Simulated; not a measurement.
## Single-point calculation of C2H3Si

C2H3Si, multiplicity 2, computed with UKS PBE-D4/def2-TZVPP.

The geometry is a minimum found at another level. The geometry comes from this level: PBE0-D4/def2-TZVP.

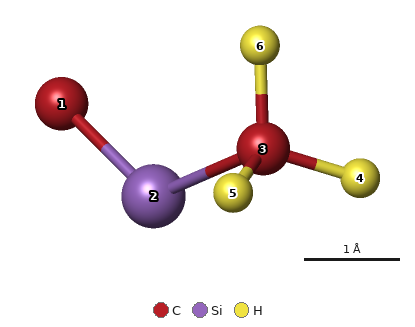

**Figure 1.** The structure as given in the input (ball-and-stick view, seen at a tilt; atoms are numbered from 1 in the order of the input).

Input file
```yaml
crystal:
  periodic: [false, false, false]
  atoms:
    - {symbol: C, position_ang: [0.274689, -2.203198, 1.278214]}
    - {symbol: Si, position_ang: [0.176054, -1.262250, -0.115052]}
    - {symbol: C, position_ang: [-0.075902, 0.596104, -0.272396]}
    - {symbol: H, position_ang: [-0.987414, 0.804349, -0.834199]}
    - {symbol: H, position_ang: [0.773776, 1.047222, -0.786576]}
    - {symbol: H, position_ang: [-0.161213, 1.017782, 0.729999]}
basis:
  gaussian: {orbitals: def2-TZVPP}
magnetization: {spin_polarized: true, initial_magnetization: 1}
hamiltonian: {xc: pbe, dispersion: d4}
```

Launch command:
```bash
dft run in.yaml --threads 2 --pin off --events-out ev --progress --plain --max-ram 4352MiB
```

The program's output
```
Functional definition: PBE
  name "PBE"
  cite "Perdew, Burke & Ernzerhof, Phys. Rev. Lett. 77, 3865 (1996) doi:10.1103/PhysRevLett.77.3865"
  parent pbe
  parameter kappa = 0.804
  parameter beta = 0.06672455060314922
  exchange = pbe_x(kappa = kappa, mu = beta*pi^2/3)
  correlation = pbe_c(beta = beta)
825 factors; their error is unknown
mean field evaluation 1: about -9970.0469 eV, gradient 5.8e1 eV
mean field evaluation 2: about -9889.5759 eV, gradient 1.0e2 eV
mean field evaluation 4: about -9987.3984 eV, gradient 1.4e1 eV
mean field evaluation 8: about -9988.6064 eV, gradient 2.5e-1 eV
mean field evaluation 16: about -9988.5831 eV, gradient 6.9e-3 eV
mean field evaluation 32: about -9988.5831 eV, gradient 1.4e-5 eV
mean field evaluation 64: about -9987.3294 eV, gradient 2.0e0 eV
mean field -9988.58314639 eV, -367.0736601251 hartree, gradient 1.4e-5 eV, S^2 0.763184; 9 other end points of the search recorded, 0 dependent functions left out
reference -9988.58318104 eV, -367.0736613984 hartree; 15, 14 occupied and 131, 132 virtual orbitals, 825 factors
Total energy: -9988.68713020 eV, -367.0774814594 hartree
```

Results in brief

- outcome: converged
- total energy: −9988.6871 eV
- mean-field energy: −9988.5832 eV
- dispersion energy: −0.1039 eV
- ⟨S²⟩: 0.763
- SCF solution under orbital rotations: stable
- hardware: 2 threads of Arm Neoverse V2, 23 GiB of memory available, shared host
- wall time: 5.5 s (CPU time 9.9 s)
- peak memory: 0.28 GiB
